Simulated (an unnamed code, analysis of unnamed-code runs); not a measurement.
# Al3GaN4 (Pm), nudged elastic band: V_N hop (3.1 Å) (q = 0), part 3 of 4

How high is the barrier when N changes place in Al3GaN4 (Pm)? The case: V_N hop (3.1 Å), charge 0, in a cell of 96 host atoms with 1 N taken out.

unnamed code; plane-wave PAW DFT, PBEsol; nudged elastic band between two relaxed defect structures.

So far: Set-up; Relaxation of the start point, charge 0; Relaxation of the end point, charge 0.

## (4) Nudged elastic band, charge 0

5 movable images are laid between the ends on a pair-potential path, which keeps atoms from colliding in the first guess. Each image feels the true force across the path and a spring force along it. The highest image is set to climb to the top of the path.

This step: plane-wave PAW DFT, PBEsol; nudged elastic band between two relaxed defect structures.

The input, q0_M1.neb/input.yaml:

```yaml
crystal:
  lattice:
    - [10.08692303, 0.0, 0.00025291]
    - [0.0, 9.39015873, 0.0]
    - [-0.00644803, 0.0, 10.83602103]
  atoms:
    - { symbol: Al, position: [0.24999024, 0.16666165, 0.08426323] }
    - { symbol: Al, position: [0.00063237, 0.1670881, 0.41690199] }
    - { symbol: Al, position: [0.00047843, 0.0002132, 0.16549419] }
    - { symbol: Ga, position: [0.24959171, 0.00019577, 0.33343777] }
    - { symbol: "N", position: [0.05550901, 0.00021812, 0.33284154] }
    - { symbol: "N", position: [0.06121449, 0.16666025, 0.08301025] }
    - { symbol: "N", position: [0.31265891, 0.16645607, 0.42094223] }
    - { symbol: "N", position: [0.31174218, 0.00020503, 0.16384645] }
    - { symbol: Al, position: [0.24847319, 0.16606816, 0.5839421] }
    - { symbol: Al, position: [-0.00033287, 0.16666813, 0.916947] }
    - { symbol: Al, position: [-0.00182945, 0.00019331, 0.66521879] }
    - { symbol: Ga, position: [0.24855811, 0.00016532, 0.83321245] }
    - { symbol: "N", position: [0.05449301, 0.00019653, 0.83236429] }
    - { symbol: "N", position: [0.0592951, 0.16677325, 0.58334323] }
    - { symbol: "N", position: [0.31174668, 0.1666884, 0.92060559] }
    - { symbol: "N", position: [0.31058743, 0.00020276, 0.66338914] }
    - { symbol: Al, position: [0.25022639, 0.50016776, 0.08409225] }
    - { symbol: Al, position: [0.0049404, 0.50021637, 0.41547841] }
    - { symbol: Al, position: [0.00149666, 0.3334645, 0.16550086] }
    - { symbol: Ga, position: [0.25307669, 0.33390586, 0.33415818] }
    - { symbol: "N", position: [0.0589135, 0.33296377, 0.33252871] }
    - { symbol: "N", position: [0.06148428, 0.50020098, 0.08314535] }
    - { symbol: "N", position: [0.3196284, 0.50024828, 0.4230485] }
    - { symbol: "N", position: [0.31204878, 0.33360278, 0.16340201] }
    - { symbol: Al, position: [0.25159854, 0.50021132, 0.58529711] }
    - { symbol: Al, position: [-0.00052177, 0.50021927, 0.91733976] }
    - { symbol: Al, position: [-0.00062614, 0.33455836, 0.66468184] }
    - { symbol: Ga, position: [0.24756568, 0.33327409, 0.83437575] }
    - { symbol: "N", position: [0.05363319, 0.3336652, 0.83258737] }
    - { symbol: "N", position: [0.06214312, 0.50021962, 0.58247071] }
    - { symbol: "N", position: [0.31167793, 0.50023635, 0.92039996] }
    - { symbol: "N", position: [0.30762661, 0.33168975, 0.66443574] }
    - { symbol: Al, position: [0.24997567, 0.83369188, 0.08430032] }
    - { symbol: Al, position: [0.0006954, 0.83337654, 0.4169206] }
    - { symbol: Al, position: [0.00150406, 0.66693846, 0.16553031] }
    - { symbol: Ga, position: [0.25309135, 0.66647049, 0.33416094] }
    - { symbol: "N", position: [0.05893669, 0.66745006, 0.33255136] }
    - { symbol: "N", position: [0.06119784, 0.83372759, 0.0830277] }
    - { symbol: "N", position: [0.31263484, 0.8340374, 0.42091904] }
    - { symbol: "N", position: [0.31205023, 0.66675647, 0.16341638] }
    - { symbol: Al, position: [0.2484924, 0.83434404, 0.5839481] }
    - { symbol: Al, position: [-0.00033763, 0.83374934, 0.91696158] }
    - { symbol: Al, position: [-0.00062711, 0.66589728, 0.66467386] }
    - { symbol: Ga, position: [0.24752689, 0.66710239, 0.83440421] }
    - { symbol: "N", position: [0.05360158, 0.66674224, 0.83259213] }
    - { symbol: "N", position: [0.05936925, 0.83363364, 0.58335552] }
    - { symbol: "N", position: [0.31170283, 0.8337779, 0.92064355] }
    - { symbol: "N", position: [0.30760604, 0.66875689, 0.66445928] }
    - { symbol: Al, position: [0.75013043, 0.16663764, 0.0827692] }
    - { symbol: Al, position: [0.50034272, 0.1677404, 0.41859615] }
    - { symbol: Al, position: [0.50072876, 0.00024556, 0.16756052] }
    - { symbol: Ga, position: [0.7498409, 0.00018776, 0.3328947] }
    - { symbol: "N", position: [0.55570428, 0.00028759, 0.33530341] }
    - { symbol: "N", position: [0.56122386, 0.1659407, 0.08405627] }
    - { symbol: "N", position: [0.81260674, 0.16713143, 0.41969748] }
    - { symbol: "N", position: [0.81158232, 0.00020936, 0.16272232] }
    - { symbol: Al, position: [0.74809645, 0.16840804, 0.5829487] }
    - { symbol: Al, position: [0.49973505, 0.16568637, 0.91844874] }
    - { symbol: Al, position: [0.49922405, 0.00020922, 0.66629508] }
    - { symbol: Ga, position: [0.74845856, 0.00013983, 0.83236491] }
    - { symbol: "N", position: [0.55449824, 0.00021405, 0.83314986] }
    - { symbol: "N", position: [0.5590132, 0.17188954, 0.58565571] }
[... 2 lines left out ...]
    - { symbol: Al, position: [0.75035664, 0.50018009, 0.08312371] }
    - { symbol: Al, position: [0.51025543, 0.50011074, 0.41726795] }
    - { symbol: Al, position: [0.50076909, 0.33330398, 0.16481057] }
    - { symbol: Ga, position: [0.75096862, 0.33295012, 0.33135458] }
[... 4 lines left out ...]
    - { symbol: Al, position: [0.74852238, 0.50013901, 0.57390356] }
    - { symbol: Al, position: [0.49986733, 0.50026108, 0.91722045] }
    - { symbol: Al, position: [0.49596049, 0.34092498, 0.67142098] }
    - { symbol: Ga, position: [0.74941614, 0.33395638, 0.83241771] }
[... 6 lines left out ...]
    - { symbol: Ga, position: [0.75101579, 0.66737859, 0.33140512] }
[... 7 lines left out ...]
    - { symbol: Ga, position: [0.74938781, 0.66638617, 0.83239042] }
[... 4 lines left out ...]
basis:
  ecutwfc: 420
  xc_grid: 2
hamiltonian:
  xc: pbesol
kpoints:
  mp_grid: { grid: [1, 1, 1], shift: [0.25, 0.25, 0.25] }
magnetization:
  spin_polarized: true
  initial_magnetization: 1
  spin_locking: { lock_magnetization: hard }
scf:
  occupations: { method: fixed }
  max_iter: 150
output:
  forces: true
neb:
  images: 5
  f_tol: 0.04
  climbing: true
  initial_path: idpp
  max_iterations: 45
  order_check: false
  final_atoms:
[... 3 lines left out ...]
    - { symbol: Ga, position: [0.24955971, -0.00063058, 0.33230458] }
[... 7 lines left out ...]
    - { symbol: Ga, position: [0.25252483, -0.00170802, 0.83238791] }
[... 7 lines left out ...]
    - { symbol: Ga, position: [0.2491494, 0.33268276, 0.3323577] }
[... 7 lines left out ...]
    - { symbol: Ga, position: [0.24772526, 0.33134834, 0.83220943] }
[... 7 lines left out ...]
    - { symbol: Ga, position: [0.24917569, 0.6663264, 0.33284244] }
[... 7 lines left out ...]
    - { symbol: Ga, position: [0.25105568, 0.66468431, 0.83189951] }
[... 7 lines left out ...]
    - { symbol: Ga, position: [0.74961436, 0.00012486, 0.33395126] }
[... 7 lines left out ...]
    - { symbol: Ga, position: [0.7517764, 0.00165971, 0.83339985] }
[... 7 lines left out ...]
    - { symbol: Ga, position: [0.74934746, 0.33391919, 0.3327152] }
[... 5 lines left out ...]
    - { symbol: Al, position: [0.49544415, 0.49886253, 0.9108802] }
    - { symbol: Al, position: [0.49976851, 0.3325253, 0.66538496] }
    - { symbol: Ga, position: [0.7505102, 0.33568215, 0.83298422] }
[... 3 lines left out ...]
    - { symbol: Al, position: [0.75229694, 0.83483476, 0.0843246] }
    - { symbol: Al, position: [0.50006886, 0.83148955, 0.4183292] }
    - { symbol: Al, position: [0.50056734, 0.66624364, 0.16477755] }
    - { symbol: Ga, position: [0.74948998, 0.66680845, 0.33314379] }
    - { symbol: "N", position: [0.55527063, 0.66587066, 0.33232066] }
    - { symbol: "N", position: [0.56283739, 0.83302431, 0.08368907] }
    - { symbol: "N", position: [0.8112088, 0.83324413, 0.42134646] }
    - { symbol: "N", position: [0.81175761, 0.66743531, 0.16329095] }
    - { symbol: Al, position: [0.74922477, 0.83199237, 0.58576447] }
    - { symbol: Al, position: [0.50877275, 0.83144163, 0.91619533] }
    - { symbol: Al, position: [0.49541727, 0.65949632, 0.66763816] }
    - { symbol: Ga, position: [0.74046062, 0.67697602, 0.83758494] }
    - { symbol: "N", position: [0.56144048, 0.49808974, 0.58239018] }
    - { symbol: "N", position: [0.55957576, 0.82864328, 0.58682104] }
    - { symbol: "N", position: [0.81933538, 0.84064377, 0.92348044] }
    - { symbol: "N", position: [0.81014226, 0.66651308, 0.66591917] }
```

Run with:

```
$ dft run input.yaml --threads 32 --pin off --max-ram 84787MiB --backend cuda --events-out ev --progress --plain --runs-dir out --max-vram 78GiB
```

Log:

```text
Warning: neb: disabling space-group detection — the band's intermediate images generally break the endpoint symmetry, so the full k-mesh is solved, and no spatial operation symmetrises the density, ex [...]
[...]
Crystal: 95 atoms, lattice volume = 1026.364 Å³
Basis set: ecut = 420 eV, 20007 PW (Γ), exchange–correlation on 144×128×150 points (8 copies of the dense FFT grid, shifted against one another)
[...]
SCF iter   1: F=—  HF=-81755.222073 eV  |F-HF|=—  |Δ(HF+E_count)|=         —  Δρ=6.08e-2 (↑6.01e-2 ↓6.08e-2)  dr2=1.67e2  dr2_m=6.40e-2  M=1.000 μB ∫|m|=1.019 μB  β_m=0.30  ethr=3.10e-3  ⟨swp⟩=5.0  Hψ [...]
[...]
spin=Collinear: Resta preconditioning applied to the charge; magnetization (m = ρ↑ − ρ↓) channel mixes plain (no charge-response kernel on spin).
SCF iter   2: F=—  HF=-81717.437165 eV  |F-HF|=—  |Δ(HF+E_count)|=    3.78e1  Δρ=3.20e-2 (↑3.15e-2 ↓3.20e-2)  dr2=4.38e1  dr2_m=3.62e-2  M=1.000 μB ∫|m|=1.023 μB  β_m=0.44  ethr=3.10e-3  ⟨swp⟩=3.0  Hψ [...]
[...]
SCF iter  11: F=-81703.768568 eV  HF=-81703.768568 eV  |F-HF|=6.61e-9  |Δ(HF+E_count)|=   4.36e-8  Δρ=7.93e-7 (↑7.93e-7 ↓7.83e-7)  dr2=2.09e-8  dr2_m=2.22e-11  M=1.000 μB ∫|m|=1.081 μB  ethr=2.00e-11  [...]
SCF 1 converged in 11 iterations: F = -81703.768568 eV  dr2 = 2.09e-8
[...]
SCF 11 converged in 11 iterations: F = -81701.248959 eV  dr2 = 8.85e-10
[...]
SCF 50 converged in 8 iterations: F = -81701.239769 eV  dr2 = 4.93e-9
[...]
SCF 56 converged in 11 iterations: F = -81704.408440 eV  dr2 = 4.36e-9
[...]
```

It took 27 s on 1 × NVIDIA GB200 with 32 threads of Arm Neoverse V2, shared host; peak memory 2.8 GiB; 2.5 min of CPU time.

Images along the path:

```tsv
image	path (Å)	energy (eV)	N92: x, y, z (Å)
0	0.000	0.0000	5.604, 6.278, 9.067
1	0.712	0.3010	5.628, 6.037, 8.800
2	1.425	2.1900	5.787, 5.518, 8.401
3	2.137	2.5290	5.877, 5.060, 7.910
4	2.833	1.8160	5.886, 4.806, 7.314
5	3.528	0.2970	5.738, 4.755, 6.743
6	4.224	-0.6390	5.659, 4.677, 6.311
```

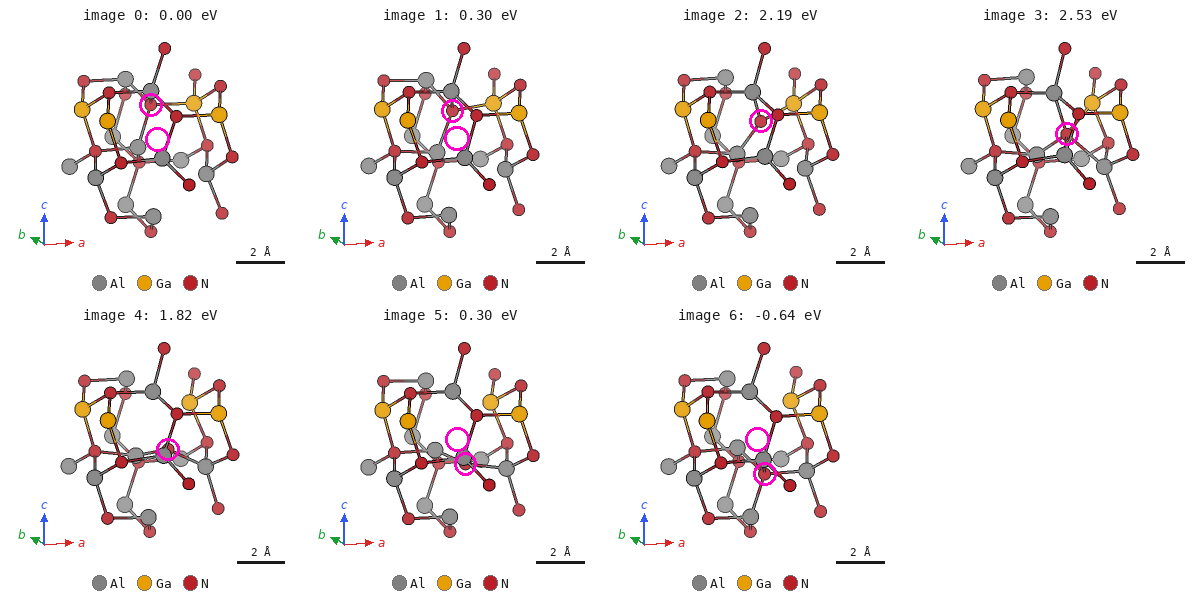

Images along the path; N92 is ringed. A ring with no atom in it marks the middle of the ideal hop.

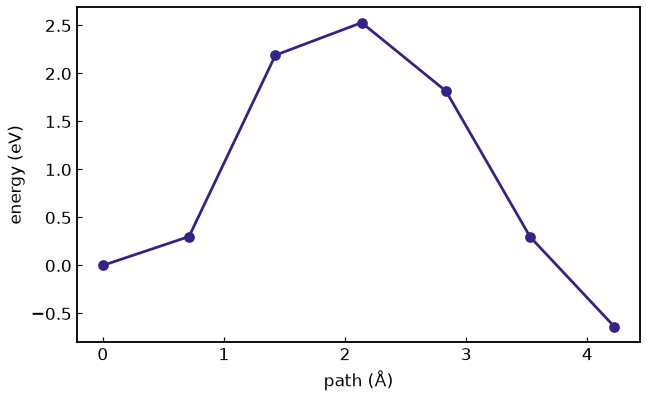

Energy along the path.

Numbers from this step:

```
free energy                           : -81701.2398 eV
total moment                          : 1 μB
integral of the absolute spin density : 1.107 μB
spin contamination                    : 0.005699
barrier forward                       : 2.529 eV
barrier backward                      : 3.169 eV
end less start                        : -0.6399 eV
hop length                            : 3.188 Å
```

Track of the atom that was set to move:

```tsv
image	x (Å)	y (Å)	z (Å)	nearest neighbour	distance (Å)
0	5.604	6.278	9.067	Al	1.884
1	5.628	6.037	8.8	Al	1.882
2	5.787	5.518	8.401	Al	1.824
3	5.877	5.06	7.91	Al	1.809
4	5.886	4.806	7.314	Al	1.787
5	5.738	4.755	6.743	Al	1.825
6	5.659	4.677	6.311	Al	1.896
```

The band met its tolerance of 0.04 eV/Å after 10 iterations, with image 3 on top (the start counts as 0). N92, which moves farthest between the ends, has 3 Al at 1.88 Å and 1 Ga at 1.95 Å nearest at the start and 2 Al at 1.81 to 2.08 Å at the top.

(Continued in part 4 of 4.)

[Logs are printed without paths, hosts, clocks, repeated set-up lines and the standing remarks that a program may print on its own settings, such as how far it seeks lower states.]

[Hosts, paths, dates, database ids (printed as entryN), source tags and the programs' standing remarks are cut or masked in the printed files.]
